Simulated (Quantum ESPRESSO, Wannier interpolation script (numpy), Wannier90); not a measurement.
# Au: Hall response at cheaper and tighter settings, part 2 of 2

Aim: repeat the whole chain for Au with tighter settings, and see what each step buys.

Quantum ESPRESSO and Wannier90; PBE, plane waves, spinors with spin–orbit coupling; Wannier interpolation.

So far. Step 7 (Self-consistent run, Quantum ESPRESSO): The run, held to time reversal, converged; its Fermi energy lies at 20.94 eV on this program's zero. Step 7 (Self-consistent run, Quantum ESPRESSO): Against the run before, the free energy moves by -46 meV an atom.

The database entry behind the starting cell differs from later determinations by our own check (0.1 to 0.3 % short, probably kX units), so it need not match the best structure at ambient conditions.

**9. Interpolation on dense meshes**

Level of this step: Wannier interpolation of PBE plane-wave DFT on spinors with spin-orbit coupling, PseudoDojo norm-conserving fully relativistic potentials; rigid bands, intrinsic parts (Wannier interpolation script (numpy)).

The same sums are made on Wannier90's model.

Input file berry.in:

```
seed = w
model = wannier90
reduce_mesh = true
fermi_energy = 20.94051
temperature = 300
threads = 4
electrons = 11
meshes = 42 42 42  90 90 90  132 132 132
outer_window = 10.84 58.09
frozen_window = 10.84 23.94
l_leaves_out = 2  # p shells of the metals
broadening = 0.05
```

The run is started by

```bash
python berry.py berry.in
```

What it wrote:

```text
Wannier interpolation of Berry-phase quantities

 bands 38, functions 18, k-points 216 (6 6 6), neighbours 8
 states in the outer window: 32 to 36; frozen: 10 to 12
 subspace: Omega_I = 14.0043 A^2 [...]; least singular value of the projections 1.68e-01; [...]; share on the trial orbitals 0.9959
 total spread 22.8652 A^2
   n      centre (A)                     spread (A^2)
   1    0.0000    0.0000    0.0000     1.6122
   2    0.0000    0.0000    0.0000     1.6122
   3    0.0000    0.0000    0.0000     1.9959
   4    0.0000    0.0000    0.0000     1.9959
   5    0.0000    0.0000    0.0000     1.9959
   6    0.0000    0.0000    0.0000     1.9959
[...]
sums are averaged over 96 operations of the point group (48 with time reversal)
 Fermi level of the model for 11 electrons at 300 K: 21.1108 eV (+170 meV from the typed one)
 model ready after 3 s

 anomalous Hall conductivity at the Fermi level (S/cm)
   mesh            T = 0: yz          zx          xy    |  T: yz          zx          xy       seconds   points summed
   42   42   42          0.0         0.0         0.0  |         0.0         0.0         0.0       9.2     74088
   90   90   90          0.0         0.0         0.0  |         0.0         0.0         0.0       3.3     25920
  132  132  132          0.0         0.0         0.0  |         0.0         0.0         0.0       8.6     70848
 mesh 42 42 42: spin Hall z:xy x:yz y:zx     361.0     361.0     361.0; orbital     390.4     390.4     390.4; Nernst   0.000   0.000   0.000
 mesh 90 90 90: spin Hall z:xy x:yz y:zx     360.8     360.8     360.8; orbital     390.9     390.9     390.9; Nernst   0.000   0.000   0.000
 mesh 132 132 132: spin Hall z:xy x:yz y:zx     360.7     360.7     360.7; orbital     390.7     390.7     390.7; Nernst   0.000   0.000   0.000
 largest part removed by the averaging on the shifted mesh 42 42 42 (noise of model and mesh): ahc 0, shc 0, ohc 1

 at the Fermi level, T = 300 K: states below 11.000, density of states 0.292 /eV a cell
[...]
plasma energies xx yy zz (eV):    8.739    8.739    8.739
[...]
spin Hall conductivity ((hbar/e) S/cm); rows current, columns field
   x         0.0        0.0        0.0
             0.0        0.0      360.7
             0.0     -360.7        0.0
   y         0.0        0.0     -360.7
             0.0        0.0        0.0
           360.7        0.0        0.0
   z         0.0      360.7        0.0
          -360.7        0.0        0.0
             0.0        0.0        0.0
 orbital (atom-centred) Hall conductivity ((hbar/e) S/cm); rows current, columns field
   x         0.0        0.0        0.0
             0.0        0.0      390.7
             0.0     -390.7        0.0
   y         0.0        0.0     -390.7
             0.0        0.0        0.0
           390.7        0.0        0.0
   z         0.0      390.7        0.0
          -390.7        0.0        0.0
             0.0        0.0        0.0
[...]
done after 24 s
```

Run time: 24 s. Hardware: 4 threads of Arm Neoverse V2, shared host; peak memory 0.26 GiB.

Counting electrons on the dense mesh moves the Fermi energy by +170 meV from the typed one; the mesh and smearing of the self-consistent run and the miss of the model all enter. All sums of the script use the moved value.

The model follows the run's bands within 1.5 eV of the Fermi energy to 21 meV r.m.s. and 56 meV at worst, inside the 50 and 400 meV that were set as limits.

On the meshes from coarse to fine the spin Hall component z:xy at 300 K reads 361, 361 and 361 (hbar/e) S/cm. The last step changes it by under 1 %, so at the Fermi energy the sum has settled for this model.

**10. The state with spin–orbit coupling, Quantum ESPRESSO**

The chain is run anew with the cutoff, the self-consistent mesh, the Wannier mesh and the top of the frozen window raised together, so their effects aren't told apart.

Input file scf.in:

```
&control
  calculation = 'scf', prefix = 'w', outdir = './tmp', pseudo_dir = './pseudo'
/
&system
  ibrav = 0, nat = 1, ntyp = 1
  ecutwfc = 76
  occupations = 'smearing', smearing = 'fd', degauss = 0.003675
  nbnd = 29
  noncolin = .true., lspinorb = .true.
/
&electrons
  conv_thr = 1e-09, mixing_beta = 0.4, mixing_mode = 'plain', electron_maxstep = 100
/
CELL_PARAMETERS angstrom
 0.00000000 2.03500000 2.03500000
 2.03500000 0.00000000 2.03500000
 2.03500000 2.03500000 0.00000000
ATOMIC_SPECIES
 Au 1.0 Au.upf
ATOMIC_POSITIONS crystal
 Au 0.00000000 0.00000000 0.00000000
K_POINTS automatic
 11 11 11 0 0 0
```

The run is started by

```bash
OMP_NUM_THREADS=1 mpirun -n 4 pw.x -nk 4 -in scf.in > scf.out
```

What it wrote:

```text
[excerpt: banner, timings and solver notes left out]
[banner, memory and clock lines left out]
     bravais-lattice index     =            0
     lattice parameter (alat)  =       5.4385  a.u.
     unit-cell volume          =     113.7417 (a.u.)^3
     number of atoms/cell      =            1
     number of atomic types    =            1
     number of electrons       =        19.00
     number of Kohn-Sham states=           29
[...]
The total energy is F=E-TS. E is the sum of the following terms:
     one-electron contribution =     -81.08609674 Ry
     hartree contribution      =      51.59817461 Ry
     xc contribution           =     -50.72012852 Ry
     ewald contribution        =    -215.19897627 Ry
     convergence has been achieved in   8 iterations
     XML data file, charge density, pseudopotentials, collected wavefunctions
                                        0.00s GPU  (     473 calls)
                                        0.00s GPU  (     473 calls)
[key lines of the parts left out:]
!    total energy              =    -295.40722363 Ry
the Fermi energy is    21.0611 ev
```

Wall time 11 s (4 MPI ranks).

Read from the output:

* Fermi energy: 21.06 eV

The run, held to time reversal, converged; its Fermi energy lies at 21.06 eV on this program's zero.

Against the run before, the free energy moves by 5.3 meV an atom.

**11. Wannier90**

Wannier90 is run for this member, with up to 200 localisation steps.

Input file w.win:

```
num_wann = 18
num_bands = 38
exclude_bands = 1-8
dis_win_max = 58.09
dis_froz_max = 25.06
dis_num_iter = 200
dis_conv_tol = 1e-7
dis_mix_ratio = 0.8
num_iter = 200
conv_tol = 1e-6
conv_window = 4
num_print_cycles = 50
guiding_centres = true
spinors = true
spn_formatted = true
write_u_matrices = true
begin projections
f=0.000000,0.000000,0.000000:s;p;d
end projections
begin unit_cell_cart
ang
 0.00000000 2.03500000 2.03500000
 2.03500000 0.00000000 2.03500000
 2.03500000 2.03500000 0.00000000
end unit_cell_cart
begin atoms_frac
Au 0.00000000 0.00000000 0.00000000
end atoms_frac
mp_grid = 7 7 7
begin kpoints
 0.0000000000 0.0000000000 0.0000000000
 0.0000000000 0.0000000000 0.1428571429
 0.0000000000 0.0000000000 0.2857142857
 ... (the rest of the uniform mesh)
end kpoints
```

The run is started by

```bash
OMP_NUM_THREADS=1 mpirun -n 4 wannier90.x w > wannier90.out
```

What it wrote:

```text
[excerpt: banners, tables of k-points and intermediate centres left out]
                                    SYSTEM
                                    ------
                              Lattice Vectors (Ang)
                    a_1     0.000000   2.035000   2.035000
                    a_2     2.035000   0.000000   2.035000
                    a_3     2.035000   2.035000   0.000000
                   Unit Cell Volume:      16.85479  (Ang^3)
                        Reciprocal-Space Vectors (Ang^-1)
                    b_1    -1.543780   1.543780   1.543780
[...]
 All done: wannier90 exiting
```

This step gave:

```yaml
gauge_invariant_spread: 14.54 Å²
diagonal_spread: 9.99e-4 Å²
off_diagonal_spread: 9.105 Å²
total_spread: 23.65 Å²
```

Interpolated by postw90 (geninterp) along a path through the zone, the model misses the run's bands near the Fermi energy by 27 meV r.m.s. (95 meV at most).

**12. Sums over the zone**

The same sums are made on Wannier90's model.

Input file berry.in:

```
seed = w
model = wannier90
reduce_mesh = true
fermi_energy = 21.06114
temperature = 300
threads = 4
electrons = 11
meshes = 42 42 42  91 91 91  133 133 133
outer_window = 10.84 58.09
frozen_window = 10.84 25.06
l_leaves_out = 2  # p shells of the metals
broadening = 0.05
```

The run is started by

```bash
python berry.py berry.in
```

What it wrote:

```text
Wannier interpolation of Berry-phase quantities

 bands 38, functions 18, k-points 343 (7 7 7), neighbours 8
 states in the outer window: 32 to 36; frozen: 12 to 14
 subspace: Omega_I = 14.5443 A^2 [...]; least singular value of the projections 1.68e-01; [...]; share on the trial orbitals 0.9952
 total spread 23.6507 A^2
   n      centre (A)                     spread (A^2)
   1    0.0000    0.0000    0.0000     1.6557
   2    0.0000    0.0000    0.0000     1.6557
   3    0.0000    0.0000    0.0000     2.1085
   4    0.0000    0.0000    0.0000     2.1085
   5    0.0000    0.0000    0.0000     2.1085
   6    0.0000    0.0000    0.0000     2.1085
[...]
sums are averaged over 96 operations of the point group (48 with time reversal)
 Fermi level of the model for 11 electrons at 300 K: 21.1048 eV (+44 meV from the typed one)
 model ready after 4 s

 anomalous Hall conductivity at the Fermi level (S/cm)
   mesh            T = 0: yz          zx          xy    |  T: yz          zx          xy       seconds   points summed
   42   42   42          0.0         0.0         0.0  |         0.0         0.0         0.0       8.8     74088
   91   91   91          0.0         0.0         0.0  |         0.0         0.0         0.0       3.5     28812
  133  133  133          0.0         0.0         0.0  |         0.0         0.0         0.0       9.1     75460
 mesh 42 42 42: spin Hall z:xy x:yz y:zx     363.3     363.3     363.3; orbital     405.3     405.3     405.3; Nernst   0.000   0.000   0.000
 mesh 91 91 91: spin Hall z:xy x:yz y:zx     363.2     363.2     363.2; orbital     405.6     405.6     405.6; Nernst   0.000   0.000   0.000
 mesh 133 133 133: spin Hall z:xy x:yz y:zx     363.2     363.2     363.2; orbital     405.6     405.6     405.6; Nernst   0.000   0.000   0.000
 largest part removed by the averaging on the shifted mesh 42 42 42 (noise of model and mesh): ahc 0, shc 0, ohc 1

 at the Fermi level, T = 300 K: states below 11.000, density of states 0.299 /eV a cell
[...]
plasma energies xx yy zz (eV):    8.675    8.675    8.675
[...]
spin Hall conductivity ((hbar/e) S/cm); rows current, columns field
   x         0.0        0.0        0.0
             0.0        0.0      363.2
             0.0     -363.2        0.0
   y         0.0        0.0     -363.2
             0.0        0.0        0.0
           363.2        0.0        0.0
   z         0.0      363.2        0.0
          -363.2        0.0        0.0
             0.0        0.0        0.0
 orbital (atom-centred) Hall conductivity ((hbar/e) S/cm); rows current, columns field
   x         0.0        0.0        0.0
             0.0        0.0      405.6
             0.0     -405.6        0.0
   y         0.0        0.0     -405.6
             0.0        0.0        0.0
           405.6        0.0        0.0
   z         0.0      405.6        0.0
          -405.6        0.0        0.0
             0.0        0.0        0.0
[...]
done after 25 s
```

Elapsed: 25 s, on 4 threads; peak memory 0.39 GiB; 93 s of CPU time.

Counting electrons on the dense mesh moves the Fermi energy by +44 meV from the typed one; the mesh and smearing of the self-consistent run and the miss of the model all enter. All sums of the script use the moved value.

The model follows the run's bands within 1.5 eV of the Fermi energy to 27 meV r.m.s. and 95 meV at worst, inside the 50 and 400 meV that were set as limits.

On the meshes from coarse to fine the spin Hall component z:xy at 300 K reads 363, 363 and 363 (hbar/e) S/cm. The last step changes it by under 1 %, so at the Fermi energy the sum has settled for this model.

**13. Side by side**

```
                                 run  spin Hall conductivity ((hbar/e) S/cm)  miss along the path near the Fermi energy, r.m.s. (eV)
  884.4 eV, SCF 9×9×9, Wannier 6×6×6                                     361                                                  0.0207
1034 eV, SCF 11×11×11, Wannier 7×7×7                                     363                                                  0.0272
```

The runs together, line z:xy. Table of spin Hall conductivity, z:xy by shift of the Fermi energy, zero at the neutral filling; values in (hbar/e) S/cm:

| shift of the Fermi energy (eV) | 884.4 eV, SCF 9×9×9, Wannier 6×6×6 | 1034 eV, SCF 11×11×11, Wannier 7×7×7 |
| --- | --- | --- |
| -1.4 | 1049 | 1050 |
| -1.2 | 829 | 838 |
| -1.0 | 693 | 698 |
| -0.8 | 593 | 598 |
| -0.6 | 515 | 519 |
| -0.4 | 452 | 456 |
| -0.2 | 402 | 405 |
| 0.0 | 361 | 363 |
| 0.2 | 327 | 329 |
| 0.4 | 300 | 301 |
| 0.6 | 277 | 278 |
| 0.8 | 259 | 259 |
| 1.0 | 244 | 243 |
| 1.2 | 232 | 231 |
| 1.4 | 223 | 222 |

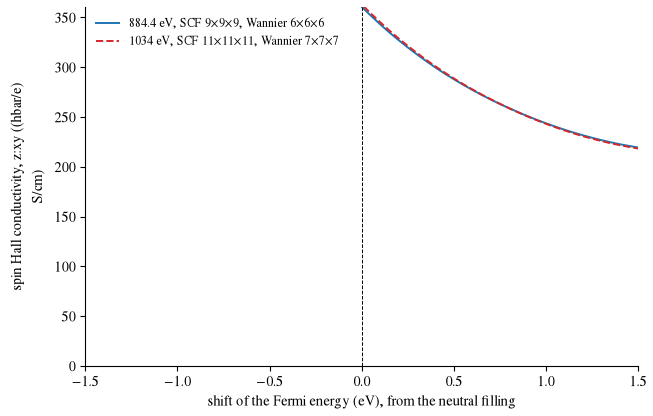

Spin Hall conductivity, z:xy against shift of the Fermi energy.

**14. What came out**

```yaml
spin_hall_conductivity_z_xy_884p4_ev_scf_9x9x9_wannier_6x6x6: 361 (hbar/e) S/cm
spin_hall_conductivity_z_xy_1034_ev_scf_11x11x11_wannier_7x7x7: 363 (hbar/e) S/cm
```

In words: Runs whose values don't stand are left out. From the first to the last of the runs compared the spin Hall conductivity goes from 361 to 363 (hbar/e) S/cm; the last two runs agree within 1 %. Only the intrinsic part is computed; wherever there are carriers, scattering adds side-jump and skew parts of either sign.

[Logs and program files are shortened in this print: banners, set-up blocks, solver, clock and traceback lines can be left out without a mark of their own.]

[Logs are printed without paths, hosts, clocks, repeated set-up lines and the standing remarks that a program may print on its own settings, such as how far it seeks lower states.]

[Hosts, paths, dates, database ids (printed as entryN), source tags and the programs' standing remarks are cut or masked in the printed files.]

[Where a cell is said to come from a database of computed structures, the database is the Materials Project.]

[Lattice constants of own cells that a recipe calls measured were typed without a cited source.]

[This study's Quantum ESPRESSO runs used version 7.5.]
